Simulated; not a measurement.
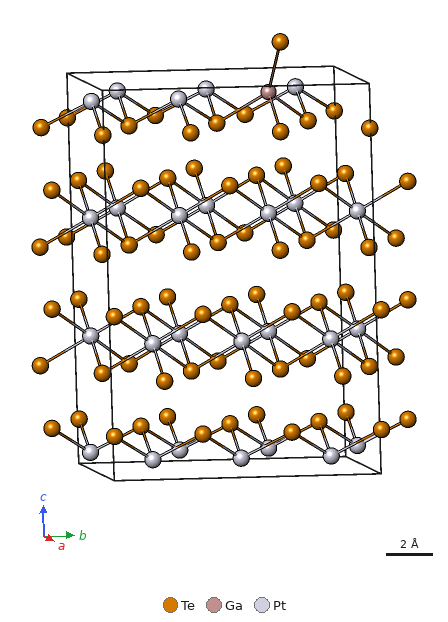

Figure 1. The structure as given in the input (ball-and-stick view of the cell of the calculation, seen slightly off an axis; bonded neighbours outside the cell are drawn too). An atom can appear more than once, as a periodic image.

# Single-point calculation of GaPt₂₃Te₃₆ (part 1 of 2)

System: GaPt₂₃Te₃₆ (defect cell, 60 atoms in the cell).
Method: DFT PBE, scalar-relativistic, plane waves, PAW, spin-polarised.

The structure derives from an entry of the Crystallography Open Database.

## Input file
```yaml
crystal:
  lattice:
    - [0.0, -6.933399, -1.0e-06]
    - [-12.009, 0.0, 0.0]
    - [0.0, 2.311133, -16.963333]
  atoms:
    - { symbol: Te, position: [0.8574029529, 0.6666134121, 0.5724594344] }
    - { symbol: Te, position: [0.3569586811, 0.8330221871, 0.5728937983] }
    - { symbol: Te, position: [0.8576527946, 0.3344973383, 0.573836814] }
    - { symbol: Te, position: [0.3569671365, 0.5002687992, 0.5729350895] }
    - { symbol: Te, position: [0.857601347, -0.0012528764, 0.5738097507] }
    - { symbol: Te, position: [0.3583954815, 0.1666827254, 0.5724705139] }
    - { symbol: Te, position: [0.141915091, 0.6666457806, 0.4273720518] }
    - { symbol: Te, position: [0.642512032, 0.833706704, 0.4266558944] }
    - { symbol: Te, position: [0.1414249181, 0.3327529585, 0.4267822185] }
    - { symbol: Te, position: [0.6425203457, 0.4995853149, 0.4266310101] }
    - { symbol: Te, position: [0.1414329287, 0.0005868017, 0.426776489] }
    - { symbol: Te, position: [0.6415328071, 0.1666481133, 0.4270468632] }
    - { symbol: Te, position: [0.9669533432, 0.6668577584, 0.881199493] }
    - { symbol: Te, position: [0.4589131215, 0.8375241229, 0.8837611393] }
    - { symbol: Te, position: [0.9588316063, 0.3317165791, 0.8837857755] }
    - { symbol: Te, position: [0.4583107499, 0.4956204616, 0.8835890992] }
    - { symbol: Te, position: [0.9590841535, 0.0019245835, 0.8837225144] }
    - { symbol: Te, position: [0.4558104404, 0.1667668604, 0.8823655576] }
    - { symbol: Te, position: [0.03668892, 0.666785782, 0.1144126151] }
    - { symbol: Te, position: [0.5404850646, 0.8332936207, 0.1165750234] }
    - { symbol: Te, position: [0.0417804871, 0.3323209585, 0.1154953193] }
    - { symbol: Te, position: [0.5401660171, 0.5002571763, 0.1166198935] }
    - { symbol: Te, position: [0.0420570939, 0.0009566172, 0.1153364126] }
    - { symbol: Te, position: [0.539751224, 0.1667686413, 0.1161404577] }
    - { symbol: Te, position: [0.7580539307, 0.6666662167, 0.2635981344] }
    - { symbol: Te, position: [0.2570318288, 0.8339693494, 0.2647405304] }
    - { symbol: Te, position: [0.7564438727, 0.3334791631, 0.2643537184] }
    - { symbol: Te, position: [0.2570288686, 0.4993229459, 0.2647272917] }
    - { symbol: Te, position: [0.7564247384, -0.0002289081, 0.2643497738] }
    - { symbol: Te, position: [0.2556687702, 0.1666253686, 0.2634008367] }
    - { symbol: Te, position: [0.2417265828, 0.6666936186, 0.7371356217] }
    - { symbol: Te, position: [0.7413897399, 0.8333030332, 0.7357939794] }
    - { symbol: Te, position: [0.2427087594, 0.3338350808, 0.7358231357] }
    - { symbol: Te, position: [0.7413570405, 0.4999610408, 0.7357941692] }
    - { symbol: Te, position: [0.2427738525, -0.0005679738, 0.7358201472] }
    - { symbol: Te, position: [0.7430528843, 0.1665871015, 0.7349685976] }
    - { symbol: Ga, position: [0.6588815851, 0.6663216323, 0.9688633196] }
    - { symbol: Pt, position: [0.1523493204, 0.8339773511, 0.9569129891] }
    - { symbol: Pt, position: [0.6507151799, 0.3301640736, 0.956429655] }
    - { symbol: Pt, position: [0.1520456688, 0.4995406562, 0.9569793405] }
    - { symbol: Pt, position: [0.6509097958, 0.0033814174, 0.9562867288] }
    - { symbol: Pt, position: [0.1522986475, 0.1668046304, 0.9579487399] }
    - { symbol: Pt, position: [0.3493947251, 0.666781724, 0.042962838] }
    - { symbol: Pt, position: [0.8469802886, 0.8354191768, 0.0419215564] }
    - { symbol: Pt, position: [0.3486595091, 0.3339770082, 0.0437965246] }
    - { symbol: Pt, position: [0.8468767099, 0.4980623809, 0.0421312683] }
    - { symbol: Pt, position: [0.3489749751, -0.0004452423, 0.0437305004] }
    - { symbol: Pt, position: [0.8512101546, 0.1666753902, 0.0442964859] }
    - { symbol: Pt, position: [0.5492236067, 0.6666420122, 0.653580939] }
    - { symbol: Pt, position: [0.0489673768, 0.8321245494, 0.653953237] }
    - { symbol: Pt, position: [0.5486996696, 0.3333300417, 0.6534848484] }
    - { symbol: Pt, position: [0.0489932143, 0.5011672125, 0.6539744151] }
    - { symbol: Pt, position: [0.5486800633, -4.79775e-05, 0.6534375487] }
    - { symbol: Pt, position: [0.0504671801, 0.1666216068, 0.6535235652] }
    - { symbol: Pt, position: [0.4503252526, 0.6666524179, 0.3461581773] }
    - { symbol: Pt, position: [0.9504786709, 0.8331449428, 0.3464297737] }
    - { symbol: Pt, position: [0.4491321875, 0.332748398, 0.3463398766] }
    - { symbol: Pt, position: [0.950481039, 0.500162776, 0.3464207786] }
    - { symbol: Pt, position: [0.4491447101, 0.000531162, 0.3463496221] }
    - { symbol: Pt, position: [0.9498786968, 0.1666542688, 0.3459993725] }
magnetization:
  spin_polarized: true
basis:
  ecutwfc: 420
  fft_grid_basis: typed
kpoints:
  mp_grid: { grid: [2, 1, 1] }
hamiltonian:
  xc: pbe
  pseudopotentials: { kind: paw }
scf:
  occupations: { method: gaussian, width: 0.05 }
  n_extra_bands: 22
output:
  forces: true
  stress: false
  eigenvalues: true
  bader: false
  write_density: false
  volumetric_format: npy
  populations: true
  band_densities:
    - { e_range: [-0.25, 0.25] }
    - { e_range: [-1.2, 0.0] }
    - { e_range: [0.0, 1.2] }
  dos:
    e_range: [-30, 8]
    de: 0.02
    method: { smearing: { sigma: 0.03, scheme: gaussian } }
    projected: { site_lists: { Ga: [Ga], Pt: [Pt], Te: [Te] } }
checkpoint:
  read: start.run
  write: ck
  compress: false
  write_wavefunctions: false
  write_every: 100000
```

Launched with:
```bash
dft run input.yaml --threads 8 --pin off --max-ram 16384MiB --backend cpu --events-out ev --progress --plain --runs-dir out
```

## The program's output
```
Warning: checkpoint.read: spin seed differs: saved ad587761d3ea…, current 0a755dfb689e…; the loaded state replaces the seed-built initial guess (but the starting_ns of a DFT+U solve that opens without the state's occupation matrices), so the run may converge into the producing seed's basin, or, where the symmetry group that follows from this deck's starting moments and starting_ns does not hold the saved magnetisation, lose that magnetisation at its first build. Where atoms have moved since the state was saved, this difference can also decide whether moments are moved with them. A self-consistent run of this deck without the state starts from its starting moments and, under a DFT+U term, its starting_ns
scf.n_extra_bands = 22 over 502 filled bands (N_el = 1003.0): the run solves 524 bands
Engine: dft, x86_64-unknown-linux-gnu
Pseudopotentials: kind: paw
Pseudopotential: Te, paw, valence charge 16, recommended cutoff 420 eV (normal), Te.paw
Pseudopotential: Ga, paw, valence charge 13, recommended cutoff 420 eV (normal), Ga.paw
Pseudopotential: Pt, paw, valence charge 18, recommended cutoff 420 eV (normal), Pt.paw
Functional definition: PBE
  parameter kappa = 0.804
  parameter beta = 0.06672455060314922
  exchange = pbe_x(kappa = kappa, mu = beta*pi^2/3)
  correlation = pbe_c(beta = beta)
Crystal: 60 atoms, lattice volume = 1412.421 Å³
Basis set: ecut = 420 eV, 27615 PW (Γ), exchange–correlation on 96×162×240 points (8 copies of the dense FFT grid, shifted against one another)
Bands: 524, of which v1, the nominal top of the filled ones, is band 502 counted from 1 (501 counted from 0)
Symmetry: 1 space group operations
Space group: P1 (ITA 1), of the structure as read, at distance tolerance 1.1e-4 Å
k-points: 2
Non-local potential: Te, projectors of the file, l = 0: 2, l = 1: 2, l = 2: 2, l = 3: 2
Non-local potential: Ga, projectors of the file, l = 0: 2, l = 1: 2, l = 2: 3, l = 3: 1
Non-local potential: Pt, projectors of the file, l = 0: 3, l = 1: 2, l = 2: 2, l = 3: 1
PAW form: soft (Blöchl's): semilocal exchange-correlation on the pseudo side does not see the compensation charge
PAW one-centre angular grid: Te, 590 points (default); XC on 64 Gauss nodes
PAW one-centre angular grid: Ga, 590 points (default); XC on 64 Gauss nodes
PAW one-centre angular grid: Pt, 590 points (default); XC on 64 Gauss nodes
Initial density: read from a saved state, or passed on in memory by an earlier SCF of this step, an earlier step, the calling program or the single point that the run made first
Stability of the state it starts from, as read at its close in the collinear treatment: not read negative (Ritz values of 1 − χ₀K, real part plus size of imaginary part, from 1.2 to 1.2, by its mixing steps under no symmetry); its run was given moments
Initial wavefunctions: pseudopotential atomic-orbital guess
Functional: x = pbe(κ = 0.804, μ = 0.2195149727645171), c = pbe(β = 0.06672455060314922)
iter 1 solved again at ethr=5.55e-8 eV; its pass at ethr=3.10e-3 eV (dr2=5.56e-4 eV) is discarded
SCF iter   1: F=—  HF=-543111.570817 eV  |F-HF|=—  |Δ(HF+E_count)|=         —  Δρ=7.67e-7 (↑7.64e-7 ↓7.67e-7)  dr2=8.38e-8  dr2_m=1.31e-12  M=-0.000 μB ∫|m|=0.000 μB  β_m=0.30  ethr=5.55e-8  ⟨swp⟩=4.0  Hψ=14646  notcnv=0
eigensolver tolerance schedule: the retry pair's looser diagonalisation over-reported the residual by 6640.25 of it (diagonalisation noise at 0.13 of the residual, at the tolerance the schedule requests for it); recorded, not acted on — ethr = c·dr2/N_el stays at c = 1.0e-1
preconditioner: auto → Kerker (q_TF=auto, 2.577 Å⁻¹)  [metal: Δε(μ)=0.018 eV  Ē_g=6.050 eV  σ=0.050 eV  W_gap=0.20  n_scr=406 (ndim 8)  ℏωp=21.2 eV  f_vac=0.011  D(μ)=57.46/eV (n_scr^D=450)]
spin=Collinear: Kerker preconditioning applied to the charge; magnetization (m = ρ↑ − ρ↓) channel mixes plain (no charge-response kernel on spin).
SCF iter   2: F=—  HF=-543111.572238 eV  |F-HF|=—  |Δ(HF+E_count)|=   1.42e-3  Δρ=3.91e-7 (↑3.91e-7 ↓3.90e-7)  dr2=3.24e-8  dr2_m=5.06e-13  M=-0.000 μB ∫|m|=0.000 μB  β_m=0.41  ethr=8.35e-12  ⟨swp⟩=7.0  Hψ=9807  notcnv=0
SCF iter   3: F=-543111.572238 eV  HF=-543111.572238 eV  |F-HF|=9.55e-9  |Δ(HF+E_count)|=   2.44e-9  Δρ=1.96e-7 (↑1.96e-7 ↓1.96e-7)  dr2=1.22e-8  dr2_m=2.81e-13  M=-0.000 μB ∫|m|=0.000 μB  ethr=3.23e-12  ⟨swp⟩=1.0  Hψ=4698  notcnv=0
SCF 1 converged in 3 iterations: F = -543111.572238 eV  dr2 = 1.22e-8
  greatest PAW one-centre occupation: 1.000 electrons in one spin orbital (limit 2), on the Pt atom at site 50 (counted from 0), in its partial waves of l = 0
NSCF: frozen V_eff on 2 k-points
SCF converged after 3 iterations
Stability not told: one more pass did not bear out a value that the check read (along that value's direction the trial steps together read 3.9e-1, that pass 3.4e-1); the value that it reports is 3.9e-1: no lower mode is shown, and none is ruled out
Magnetization: -0.0000 μB (501.5000 up, 501.5000 down)
Absolute magnetization: 0.0000 μB (∫|ρ↑−ρ↓|, with the PAW one-centre terms)
Spin contamination: 0.0000 ħ² per cell (⟨S²⟩ above its minimum at these occupations)
Per-site moments (μB) at R_I (Å): [(-2.215928567937432e-7, 1.1037086593654417), (-1.025602483620587e-7, 1.1053359893658745), (-3.480255749821774e-8, 1.10354288314307), (-1.0699576470607059e-7, 1.1051692122607075), (-3.4818630943205124e-8, 1.103417383144156), (-1.1634352283342953e-7, 1.1049781961532483), (-1.2220082159423457e-7, 1.1055401052464946), (-7.171671842088002e-8, 1.1071297489268992), (-6.27434204593834e-8, 1.1037217384476836), (-7.053606856129861e-8, 1.107114143229497), (-6.218694046061257e-8, 1.103598011526472), (3.0285445175191756e-9, 1.1045316854609502), (-4.689270288155551e-7, 1.0843687740804162), (-1.2975082423009063e-7, 1.0762061249759036), (-1.9451165865678886e-7, 1.077890953943663), (-1.2667419691883546e-7, 1.0764812386796336), (-1.9714656339837176e-7, 1.0777040547232712), (-1.7666847243612043e-7, 1.077170331090048), (-9.971036683458782e-8, 1.0845718534095703), (-2.1071073396615053e-7, 1.080230684158512), (-1.3485441408369706e-7, 1.0708674885705947), (-2.112196236124381e-7, 1.0802371243232225), (-1.3669407751239234e-7, 1.070574201188501), (-3.007933327913863e-7, 1.081663391860504), (-5.4960150432300594e-8, 1.1127638401250028), (-4.833695931890416e-8, 1.1087546970005324), (-6.252643805623452e-8, 1.111453587162377), (-5.080280249199426e-8, 1.1088011846556072), (-6.411862759542862e-8, 1.1117042534831372), (-1.1163659606166115e-7, 1.1130110412511727), (-4.565563877545633e-8, 1.110471651812361), (-4.105096976736572e-8, 1.1111225708978383), (-4.676837914464898e-8, 1.1135269519987538), (-4.183492618535286e-8, 1.1111569595692383), (-4.481918140873747e-8, 1.1135081244621234), (-7.492118249330223e-8, 1.1115406115366009), (-1.1571177533353152e-7, 1.0846367662226268), (-2.079059334278007e-7, 1.0762061249759036), (-1.8437953519129937e-7, 1.0773814744200436), (-2.1481261523507212e-7, 1.0764812386796336), (-1.7918867206647322e-7, 1.077170331090048), (-2.3442394344963504e-7, 1.0786668702817057), (-2.4714890604414745e-7, 1.0826467860613256), (-3.175642249861262e-7, 1.0822334651006698), (-1.4076127560010608e-7, 1.0708674885705947), (-3.128072126625842e-7, 1.0820828485607756), (-1.4894093198773788e-7, 1.070574201188501), (-2.1208265245194149e-7, 1.0720116315266264), (-1.4857367915184285e-7, 1.1051692122607075), (-2.6914100788899237e-8, 1.103417383144156), (-1.0397404894802795e-7, 1.1049781961532483), (-2.519173703655182e-8, 1.10354288314307), (-1.0189426240982457e-7, 1.1051124781438462), (-4.0849346192615274e-8, 1.1084107131572039), (-1.8192671701283608e-8, 1.107114143229497), (-5.7006304841017556e-8, 1.1055740976490718), (-5.5481719271953566e-8, 1.1045316854609502), (-6.018280991067601e-8, 1.1055401052464946), (-5.180665772889764e-8, 1.1045469615579449), (-1.520143473137489e-7, 1.103598011526472)]
Free energy (F): -543111.572238 eV
Harris-Foulkes:  -543111.572238 eV  (|F-HF|=9.55e-9)
Internal energy: -543111.500411 eV  (E = F + TS)
E sigma→0 (E₀):  -543111.536324 eV
Entropy (-TS):   -0.071826 eV (-1.197 meV/atom)
Fermi energy:    14.039733 eV
--- Per-component energies (eV) ---
  E_band       = -13569.366037
  E_kinetic    = 21347.783153
  E_local      = -95102.713353  (includes V_loc(G=0)·N_el)
  E_nonlocal   = -6160.639954
  E_hartree    = 48958.105131
  E_xc         = -10597.414754
  E_vxc        = -10817.603430  (∫ρ·V_xc dr)
  E_paw        = -387290.136267  (= ΣΔE_a)
  E_vpaw       = -20752.407104  (= ΣTr[D̂ρ^β])
  E_aug_tail   = -0.001791  (compensation charges beyond the density's cutoff)
  E_ewald      = -114266.482577
  E_smearing   = -0.071826  (= −TS)
  E_closure    = 0.000000  (closes the sum)
  Σ components = -543111.572238   (vs F -543111.572238, Δ=0.00e0)
--- Forces (eV/Å), atoms counted from 1 ---
  atom   1  Te    -0.00138126    -0.00614387     0.00048961
  atom   2  Te    -0.00136428    -0.00311968     0.00346331
  atom   3  Te    -0.00007139    -0.00392967    -0.00047420
  atom   4  Te    -0.00001266    -0.00290026     0.00331205
  atom   5  Te    -0.00041265    -0.00528041     0.00026464
  atom   6  Te     0.00038061     0.01080807    -0.00127825
  atom   7  Te    -0.00005516    -0.00460371    -0.00618372
  atom   8  Te    -0.00456285     0.00073432    -0.00209223
  atom   9  Te     0.00540197     0.00426007    -0.00617070
  atom  10  Te     0.00599317     0.00117007    -0.00296377
  atom  11  Te    -0.00601332     0.00487154    -0.00523669
  atom  12  Te     0.00019309     0.00300075     0.00215876
  atom  13  Te     0.00185413    -0.00756806     0.00103512
  atom  14  Te    -0.00788039     0.00960974     0.00464398
  atom  15  Te     0.00337683    -0.00760783    -0.01100275
  atom  16  Te     0.00683615     0.01004171     0.00122754
  atom  17  Te    -0.00199867    -0.00962728    -0.01224888
  atom  18  Te    -0.00012800     0.00001387     0.00657531
  atom  19  Te     0.00024680    -0.00479562     0.00323971
  atom  20  Te    -0.00003603     0.00038443     0.00047307
  atom  21  Te    -0.00396908    -0.00944624    -0.00400775
  atom  22  Te    -0.00162881     0.00044274    -0.00045919
  atom  23  Te     0.00101756    -0.00765080    -0.00586148
  atom  24  Te    -0.00195661    -0.00197780     0.00895608
  atom  25  Te     0.00009504     0.00579754     0.00418852
  atom  26  Te     0.00244064     0.00167280    -0.00190423
  atom  27  Te     0.00190891    -0.00178948    -0.00334536
  atom  28  Te    -0.00303858     0.00160074    -0.00186863
  atom  29  Te    -0.00172492    -0.00166073    -0.00366475
  atom  30  Te    -0.00009688     0.00002392    -0.00211329
  atom  31  Te     0.00155471     0.00478509    -0.00882102
  atom  32  Te     0.01148443     0.00807837    -0.00152843
  atom  33  Te    -0.00484090    -0.00363588     0.00025887
  atom  34  Te    -0.01025900     0.00677820    -0.00262264
  atom  35  Te     0.00534699    -0.00373310    -0.00029288
  atom  36  Te    -0.00071136    -0.00462520     0.00345208
  atom  37  Ga    -0.00546089    -0.00722649    -0.03360660
  atom  38  Pt    -0.00214730    -0.00288354     0.01380639
  atom  39  Pt    -0.00108577     0.00318525    -0.00664753
  atom  40  Pt    -0.00545795    -0.00586518     0.01402442
  atom  41  Pt     0.00527413     0.00627344    -0.00971721
  atom  42  Pt     0.00329496     0.01484386     0.00727109
  atom  43  Pt     0.00190798    -0.00760192     0.02129349
  atom  44  Pt    -0.00130587     0.00724026     0.01237062
  atom  45  Pt     0.00086050     0.00263226    -0.00249600
  atom  46  Pt     0.00890206     0.00357305     0.00930775
  atom  47  Pt     0.00081169     0.00520291    -0.00093150
  atom  48  Pt     0.00003997    -0.00007199    -0.00314280
  atom  49  Pt    -0.00023708     0.00073835     0.00618468
  atom  50  Pt     0.00194427     0.00068203    -0.00391270
  atom  51  Pt    -0.00439698    -0.00317473     0.00122355
  atom  52  Pt    -0.00200148     0.00191848    -0.00424040
  atom  53  Pt     0.00400184    -0.00179175     0.00016742
  atom  54  Pt    -0.00012038    -0.00269103    -0.00096340
  atom  55  Pt     0.00088386    -0.00943083     0.00544277
  atom  56  Pt     0.00102463     0.00606972     0.00387180
  atom  57  Pt     0.00098378     0.00371253     0.00400023
```

Cost: the run behind this (60 atoms in its input, 3 SCF iterations) needed 13 min of wall time on 8 threads of AMD EPYC 7R43 (Zen 3), with a peak memory of 13 GiB. The host was shared, and the program was a development build.
